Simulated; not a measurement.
## Geometry relaxation, with input and output: EuMn₂Sb₂ (part 1 of 2)

System: EuMn₂Sb₂ (5 atoms in the cell).
Method: DFT PBEsol, scalar-relativistic, plane waves, PAW, spin-polarised.

The structure derives from an entry of the Crystallography Open Database. Figures and captions count atoms from 1; the log counts them from 0 in places.

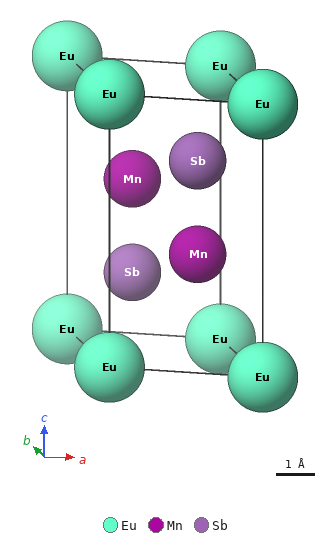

The input geometry (spheres-only view of the cell of the calculation, seen slightly off an axis). An atom can appear more than once, as a periodic image.

**Input**
```yaml
crystal:
  lattice:
    - [4.2196402153, 2.7e-09, 0.0]
    - [-2.10982011, 3.65431562, 0.0]
    - [0.0, 0.0, 7.5163455736]
  atoms:
    - { symbol: Eu, position: [0.0, 0.0, 0.0], spin: 7.35 }
    - { symbol: Mn, position: [0.3333333333, 0.6666666667, 0.6088258941], spin: 3.16 }
    - { symbol: Mn, position: [0.6666666667, 0.3333333333, 0.3911741059], spin: 3.16 }
    - { symbol: Sb, position: [0.3333333333, 0.6666666667, 0.2660489201] }
    - { symbol: Sb, position: [0.6666666667, 0.3333333333, 0.7339510799] }
basis:
  ecutwfc: 420
kpoints:
  mp_grid: { grid: [9, 9, 4] }
hamiltonian:
  xc: pbesol
scf:
  occupations: { method: gaussian, width: 0.05 }
  lower_state_search: "off"
output:
  forces: true
  stress: true
  eigenvalues: true
  populations: true
  hubbard: { sites: [{ species: Eu, l: f }] }
magnetization:
  spin_polarized: true
relax:
  adjacent_minimum: "off"
  f_tol: 0.005
  max_steps: 80
  cell: { stress_tol: 0.05 }
```

Hardware: 8 threads of Arm Neoverse V2, 24 GiB of memory available, shared host.

Run as:
```bash
dft run input.yaml --threads 8 --pin off --max-ram 14336MiB --backend cpu --events-out ev --progress --plain --runs-dir out
```

**What the program printed**
```
Eu: projections on atomic orbitals take those of the free atom [Kr 4d10] 4f7 5s2 5p6 5d0 6s2, of charge +0.00 (hamiltonian.pseudopotentials.projection_atoms); the dataset's partial waves leave at most 1.0e-3 of an orbital's norm unspanned inside its sphere
Engine: dft, aarch64-unknown-linux-gnu
Pseudopotentials: kind: paw
Pseudopotential: Eu, paw, valence charge 17, recommended cutoff 420 eV (normal), Eu.paw
Pseudopotential: Mn, paw, valence charge 15, recommended cutoff 420 eV (normal), Mn.paw
Pseudopotential: Sb, paw, valence charge 15, recommended cutoff 420 eV (normal), Sb.paw
Functional definition: PBEsol
  exchange = pbesol_x
  correlation = pbesol_c
Crystal: 5 atoms, lattice volume = 115.901 Å³
Basis set: ecut = 420 eV, 2287 PW (Γ), exchange–correlation on 60×60×108 points (8 copies of the dense FFT grid, shifted against one another)
Bands: 55, of which v1, the nominal top of the filled ones, is band 39 counted from 1 (38 counted from 0)
Symmetry: 12 space group operations
Space group: P-3m1 (ITA 164), of the structure as read, at distance tolerance 4.9e-5 Å
Magnetic group: BNS 164.85 (UNI 1315), of the structure as read, at distance tolerance 4.9e-5 Å
k-points: 43 of 324
Non-local potential: Eu, projectors of the file, l = 0: 3, l = 1: 2, l = 2: 2, l = 3: 3
Non-local potential: Mn, projectors of the file, l = 0: 3, l = 1: 2, l = 2: 3, l = 3: 1
Non-local potential: Sb, projectors of the file, l = 0: 2, l = 1: 2, l = 2: 2, l = 3: 2
PAW form: soft (Blöchl's): semilocal exchange-correlation on the pseudo side does not see the compensation charge
PAW frozen core: Eu, regenerated for the run's functional, and the local potential with it (the file was generated under x = pbe(κ = 0.804, μ = 0.2195149727645171), c = pbe(β = 0.06672455060314922))
PAW frozen core: Mn, regenerated for the run's functional, and the local potential with it (the file was generated under x = pbe(κ = 0.804, μ = 0.2195149727645171), c = pbe(β = 0.06672455060314922))
PAW frozen core: Sb, regenerated for the run's functional, and the local potential with it (the file was generated under x = pbe(κ = 0.804, μ = 0.2195149727645171), c = pbe(β = 0.06672455060314922))
PAW one-centre angular grid: Eu, 590 points (default); XC on 64 Gauss nodes
PAW one-centre angular grid: Mn, 590 points (default); XC on 64 Gauss nodes
PAW one-centre angular grid: Sb, 590 points (default); XC on 64 Gauss nodes
Initial density: superposition of atomic densities (chi_scale 0.1, normalization cell)
Starting moments: Σ|m| = 13.67 μB on 3 of 5 sites
Initial wavefunctions: pseudopotential atomic-orbital guess
Functional: x = pbesol(κ = 0.804, μ = 0.12345679012345678), c = pbesol(β = 0.046)
SCF iter   1: F=—  HF=-29216.836403 eV  |F-HF|=—  |Δ(HF+E_count)|=         —  Δρ=1.79e-1 (↑1.79e-1 ↓1.42e-1)  dr2=6.69e0  dr2_m=2.65e1  M=12.881 μB ∫|m|=13.311 μB  β_m=0.30  ethr=3.10e-3  ⟨swp⟩=6.2  Hψ=17619  notcnv=0  defer=7
preconditioner: auto → Kerker (q_TF=auto, 2.549 Å⁻¹)  [metal: Δε(μ)=0.002 eV  Ē_g=8.510 eV  σ=0.050 eV  W_gap=0.03  n_scr=36 (ndim 8)  ℏωp=21.5 eV  f_vac=0.000  D(μ)=5.43/eV (n_scr^D=36)]
spin=Collinear: Kerker preconditioning applied to the charge; magnetization (m = ρ↑ − ρ↓) channel mixes plain (no charge-response kernel on spin).
SCF iter   2: F=—  HF=-29217.649711 eV  |F-HF|=—  |Δ(HF+E_count)|=   8.13e-1  Δρ=1.08e-1 (↑1.08e-1 ↓9.85e-2)  dr2=8.84e-1  dr2_m=1.12e1  M=12.808 μB ∫|m|=13.234 μB  β_m=1.00  ethr=3.10e-3  ⟨swp⟩=3.4  Hψ=9226  notcnv=0  defer=376
SCF iter   3: F=—  HF=-29215.135109 eV  |F-HF|=—  |Δ(HF+E_count)|=    2.51e0  Δρ=1.16e-2 (↑1.16e-2 ↓1.09e-2)  dr2=6.63e-1  dr2_m=7.31e-2  M=12.590 μB ∫|m|=13.145 μB  β_m=0.30  ethr=1.15e-3  ⟨swp⟩=3.0  Hψ=10011  notcnv=0  defer=381
SCF iter   4: F=—  HF=-29216.848401 eV  |F-HF|=—  |Δ(HF+E_count)|=    1.71e0  Δρ=1.49e-2 (↑1.49e-2 ↓8.15e-3)  dr2=2.43e-1  dr2_m=9.73e-2  M=12.816 μB ∫|m|=13.351 μB  β_m=1.00  ethr=8.61e-4  ⟨swp⟩=2.4  Hψ=6609  notcnv=0  defer=381
SCF iter   5: F=—  HF=-29217.785965 eV  |F-HF|=—  |Δ(HF+E_count)|=   9.38e-1  Δρ=2.29e-2 (↑2.29e-2 ↓3.17e-3)  dr2=6.69e-1  dr2_m=1.50e-1  M=12.457 μB ∫|m|=13.003 μB  β_m=0.30  ethr=3.16e-4  ⟨swp⟩=3.5  Hψ=9713  notcnv=0  defer=342
SCF iter   6: F=—  HF=-29218.383210 eV  |F-HF|=—  |Δ(HF+E_count)|=   5.97e-1  Δρ=1.36e-2 (↑1.36e-2 ↓5.61e-3)  dr2=3.57e-1  dr2_m=5.27e-2  M=12.935 μB ∫|m|=13.470 μB  β_m=1.00  ethr=3.16e-4  ⟨swp⟩=2.9  Hψ=7544  notcnv=0  defer=332
SCF iter   7: F=—  HF=-29218.664411 eV  |F-HF|=—  |Δ(HF+E_count)|=   2.81e-1  Δρ=6.88e-3 (↑6.88e-3 ↓2.16e-3)  dr2=9.79e-2  dr2_m=8.83e-3  M=12.869 μB ∫|m|=13.415 μB  β_m=1.00  ethr=3.16e-4  ⟨swp⟩=2.6  Hψ=8948  notcnv=0  defer=328
SCF iter   8: F=—  HF=-29218.787697 eV  |F-HF|=—  |Δ(HF+E_count)|=   1.23e-1  Δρ=4.32e-3 (↑4.32e-3 ↓1.28e-3)  dr2=3.87e-2  dr2_m=3.57e-3  M=12.835 μB ∫|m|=13.384 μB  β_m=0.30  ethr=1.27e-4  ⟨swp⟩=2.3  Hψ=7609  notcnv=0  defer=328
Mixer restart at iter 8: flushing history
spin-set hold released at iteration 8 (site moments contracting): the magnetisation degrees of freedom join the quasi-Newton model from the next iteration; the mixer history was flushed
SCF iter   9: F=—  HF=-29218.834684 eV  |F-HF|=—  |Δ(HF+E_count)|=   4.70e-2  Δρ=9.36e-3 (↑9.36e-3 ↓3.34e-3)  dr2=1.32e-1  dr2_m=2.89e-2  M=12.635 μB ∫|m|=13.190 μB  β_m=0.29  ethr=5.03e-5  ⟨swp⟩=2.5  Hψ=7348  notcnv=0  defer=328
SCF iter  10: F=—  HF=-29218.854790 eV  |F-HF|=—  |Δ(HF+E_count)|=   2.01e-2  Δρ=9.25e-3 (↑9.25e-3 ↓2.54e-3)  dr2=1.69e-1  dr2_m=1.91e-2  M=12.904 μB ∫|m|=13.449 μB  β_m=0.09  ethr=5.03e-5  ⟨swp⟩=2.5  Hψ=7742  notcnv=0  defer=328
SCF iter  11: F=—  HF=-29218.855659 eV  |F-HF|=—  |Δ(HF+E_count)|=   8.69e-4  Δρ=1.44e-3 (↑1.44e-3 ↓8.84e-4)  dr2=6.78e-3  dr2_m=3.38e-4  M=12.797 μB ∫|m|=13.345 μB  β_m=0.18  ethr=5.03e-5  ⟨swp⟩=2.4  Hψ=6040  notcnv=0  defer=325
SCF iter  12: F=—  HF=-29218.873336 eV  |F-HF|=—  |Δ(HF+E_count)|=   1.77e-2  Δρ=1.03e-3 (↑1.03e-3 ↓6.12e-4)  dr2=5.22e-4  dr2_m=6.53e-4  M=12.763 μB ∫|m|=13.312 μB  β_m=0.60  ethr=8.81e-6  ⟨swp⟩=2.3  Hψ=7147  notcnv=0  defer=318
SCF iter  13: F=—  HF=-29218.873684 eV  |F-HF|=—  |Δ(HF+E_count)|=   3.48e-4  Δρ=1.23e-3 (↑1.23e-3 ↓4.23e-4)  dr2=1.54e-3  dr2_m=5.85e-4  M=12.755 μB ∫|m|=13.303 μB  β_m=0.60  ethr=6.78e-7  ⟨swp⟩=2.0  Hψ=5327  notcnv=0  defer=317
SCF iter  14: F=—  HF=-29218.873697 eV  |F-HF|=—  |Δ(HF+E_count)|=   1.35e-5  Δρ=5.84e-4 (↑5.84e-4 ↓1.71e-4)  dr2=5.12e-4  dr2_m=9.26e-5  M=12.758 μB ∫|m|=13.306 μB  β_m=0.80  ethr=6.78e-7  ⟨swp⟩=2.0  Hψ=5347  notcnv=0  defer=317
SCF iter  15: F=—  HF=-29218.873680 eV  |F-HF|=—  |Δ(HF+E_count)|=   1.70e-5  Δρ=1.11e-4 (↑6.40e-5 ↓1.11e-4)  dr2=4.42e-5  dr2_m=1.08e-6  M=12.764 μB ∫|m|=13.312 μB  β_m=0.73  ethr=6.65e-7  ⟨swp⟩=1.0  Hψ=4411  notcnv=0  defer=317
SCF iter  16: F=—  HF=-29218.873674 eV  |F-HF|=—  |Δ(HF+E_count)|=   6.59e-6  Δρ=6.20e-5 (↑6.20e-5 ↓2.18e-5)  dr2=1.01e-5  dr2_m=6.35e-7  M=12.765 μB ∫|m|=13.312 μB  β_m=0.76  ethr=5.74e-8  ⟨swp⟩=2.0  Hψ=5446  notcnv=0  defer=317
SCF iter  17: F=—  HF=-29218.873674 eV  |F-HF|=—  |Δ(HF+E_count)|=   3.94e-7  Δρ=1.06e-4 (↑1.06e-4 ↓2.80e-5)  dr2=2.25e-5  dr2_m=2.73e-6  M=12.765 μB ∫|m|=13.313 μB  β_m=0.74  ethr=1.31e-8  ⟨swp⟩=2.1  Hψ=5619  notcnv=0  defer=317  recentre
SCF iter  18: F=—  HF=-29218.873673 eV  |F-HF|=—  |Δ(HF+E_count)|=   7.70e-7  Δρ=2.34e-5 (↑2.34e-5 ↓5.75e-6)  dr2=7.99e-7  dr2_m=1.12e-7  M=12.764 μB ∫|m|=13.311 μB  β_m=0.71  ethr=1.31e-8  ⟨swp⟩=1.1  Hψ=4437  notcnv=0  defer=317
SCF iter  19: F=—  HF=-29218.873673 eV  |F-HF|=—  |Δ(HF+E_count)|=   4.97e-8  Δρ=2.17e-5 (↑2.17e-5 ↓7.46e-6)  dr2=8.85e-7  dr2_m=1.28e-7  M=12.763 μB ∫|m|=13.311 μB  β_m=0.71  ethr=1.04e-9  ⟨swp⟩=2.0  Hψ=5240  notcnv=0  defer=317
SCF iter  20: F=-29218.873673 eV  HF=-29218.873673 eV  |F-HF|=1.08e-9  |Δ(HF+E_count)|=   3.35e-8  Δρ=1.05e-6 (↑1.00e-6 ↓1.05e-6)  dr2=5.04e-9  dr2_m=4.27e-10  M=12.763 μB ∫|m|=13.311 μB  ethr=1.30e-10  ⟨swp⟩=10.4  Hψ=20505  notcnv=0
SCF 1 converged in 20 iterations: F = -29218.873673 eV  dr2 = 5.04e-9
  greatest PAW one-centre occupation: 1.002 electrons in one spin orbital (limit 2), on the Mn atom at site 2 (counted from 0), in its partial waves of l = 1
relax step   1: F+E_penalty+E_count = -29218.87367329 eV  Δ(F+E_penalty+E_count) = +0.000e0 eV  max|allowed force component| = 2.024e-4 eV/Å  Δτ_max = 0.0000 Å  P = -0.013 GPa  Ω = 115.901 Å³  (20 SCF iters, dr2 threshold 1.00e-7 eV, accepted)
Initial density: handed on by an earlier stage of this run
Starting moments: Σ|m| = 13.67 μB on 3 of 5 sites; this step starts from the density that it was given
Initial wavefunctions: pseudopotential atomic-orbital guess (no wavefunctions were taken with the density)
iter 1 solved again at ethr=3.27e-7 eV; its pass at ethr=3.10e-3 eV (dr2=2.52e-4 eV) is discarded
SCF iter   1: F=—  HF=-29218.873674 eV  |F-HF|=—  |Δ(HF+E_count)|=         —  Δρ=1.28e-6 (↑1.26e-6 ↓1.28e-6)  dr2=1.01e-8  dr2_m=3.62e-10  M=12.763 μB ∫|m|=13.311 μB  β_m=0.30  ethr=3.27e-7  ⟨swp⟩=3.2  Hψ=30904  notcnv=0
eigensolver tolerance schedule: the retry pair's looser diagonalisation over-reported the residual by 24957.71 of it (diagonalisation noise at an unbounded share of the residual, at the tolerance the schedule requests for it); recorded, not acted on — ethr = c·dr2/N_el stays at c = 1.0e-1
preconditioner: auto → Kerker (q_TF=auto, 2.549 Å⁻¹)  [metal: Δε(μ)=0.016 eV  Ē_g=8.763 eV  σ=0.050 eV  W_gap=0.17  n_scr=36 (ndim 8)  ℏωp=21.5 eV  f_vac=0.006  D(μ)=6.31/eV (n_scr^D=66)]
spin=Collinear: Kerker preconditioning applied to the charge; magnetization (m = ρ↑ − ρ↓) channel mixes plain (no charge-response kernel on spin).
SCF iter   2: F=—  HF=-29218.873673 eV  |F-HF|=—  |Δ(HF+E_count)|=   3.06e-7  Δρ=2.56e-6 (↑2.56e-6 ↓1.37e-6)  dr2=1.74e-8  dr2_m=1.61e-9  M=12.763 μB ∫|m|=13.311 μB  β_m=0.30  ethr=1.31e-11  ⟨swp⟩=4.0  Hψ=12163  notcnv=0
SCF iter   3: F=—  HF=-29218.873673 eV  |F-HF|=—  |Δ(HF+E_count)|=  4.07e-10  Δρ=1.66e-6 (↑1.66e-6 ↓9.26e-7)  dr2=7.57e-9  dr2_m=8.29e-10  M=12.764 μB ∫|m|=13.311 μB  β_m=0.26  ethr=1.31e-11  ⟨swp⟩=1.3  Hψ=4797  notcnv=0
SCF iter   4: F=—  HF=-29218.873673 eV  |F-HF|=—  |Δ(HF+E_count)|=  2.40e-10  Δρ=7.31e-7 (↑6.01e-7 ↓7.31e-7)  dr2=2.64e-9  dr2_m=1.47e-10  M=12.763 μB ∫|m|=13.311 μB  β_m=0.37  ethr=9.84e-12  ⟨swp⟩=1.0  Hψ=4730  notcnv=0
SCF iter   5: F=—  HF=-29218.873673 eV  |F-HF|=—  |Δ(HF+E_count)|=  7.28e-12  Δρ=5.12e-7 (↑4.36e-7 ↓5.12e-7)  dr2=1.49e-9  dr2_m=8.69e-11  M=12.763 μB ∫|m|=13.311 μB  β_m=0.50  ethr=3.43e-12  ⟨swp⟩=1.0  Hψ=4730  notcnv=0
SCF iter   6: F=—  HF=-29218.873673 eV  |F-HF|=—  |Δ(HF+E_count)|=  9.46e-11  Δρ=9.54e-7 (↑9.54e-7 ↓4.86e-7)  dr2=2.48e-9  dr2_m=2.73e-10  M=12.764 μB ∫|m|=13.311 μB  β_m=0.49  ethr=1.94e-12  ⟨swp⟩=2.0  Hψ=5407  notcnv=0
SCF iter   7: F=—  HF=-29218.873673 eV  |F-HF|=—  |Δ(HF+E_count)|=  6.55e-11  Δρ=5.16e-7 (↑5.16e-7 ↓2.09e-7)  dr2=6.52e-10  dr2_m=7.32e-11  M=12.764 μB ∫|m|=13.311 μB  β_m=0.38  ethr=1.94e-12  ⟨swp⟩=1.0  Hψ=4730  notcnv=0
SCF iter   8: F=—  HF=-29218.873673 eV  |F-HF|=—  |Δ(HF+E_count)|=  2.91e-11  Δρ=1.13e-7 (↑1.13e-7 ↓5.88e-8)  dr2=5.48e-11  dr2_m=2.49e-12  M=12.764 μB ∫|m|=13.311 μB  β_m=0.34  ethr=1.00e-12  ⟨swp⟩=1.0  Hψ=4730  notcnv=0
SCF iter   9: F=-29218.873673 eV  HF=-29218.873673 eV  |F-HF|=7.28e-12  |Δ(HF+E_count)|=  1.46e-11  Δρ=5.84e-8 (↑5.84e-8 ↓3.41e-8)  dr2=1.78e-11  dr2_m=6.11e-13  M=12.763 μB ∫|m|=13.311 μB  ethr=1.00e-12  ⟨swp⟩=3.1  Hψ=10864  notcnv=0
SCF 2 converged in 9 iterations: F = -29218.873673 eV  dr2 = 1.78e-11
relax step   2: F+E_penalty+E_count = -29218.87367329 eV  Δ(F+E_penalty+E_count) = -1.412e-9 eV  max|allowed force component| = 2.176e-4 eV/Å  Δτ_max = 0.0000 Å  P = -0.013 GPa  Ω = 115.901 Å³  stress off target by 1.50e-2 GPa  SCF on the basis re-selected at this cell (its energy is not comparable with the rows above)  (9 SCF iters)
```

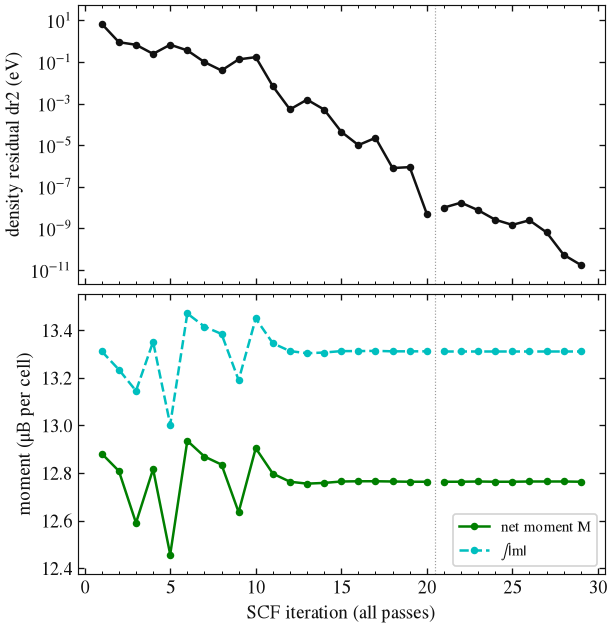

Convergence of the self-consistent field: density residual dr2 and magnetic moment against the SCF iteration. The dotted lines part the SCF passes of the relaxation: geometry steps, rejected trials and re-solves on a re-selected basis. The passes take 20 and 9 iterations. The net moment goes from 12.9 to 12.8 μB per cell.

The PBEsol cell relaxation behind this (5 atoms in its input) took 14 s of wall time on 8 threads of Arm Neoverse V2. The machine was shared, and the program was a development build.
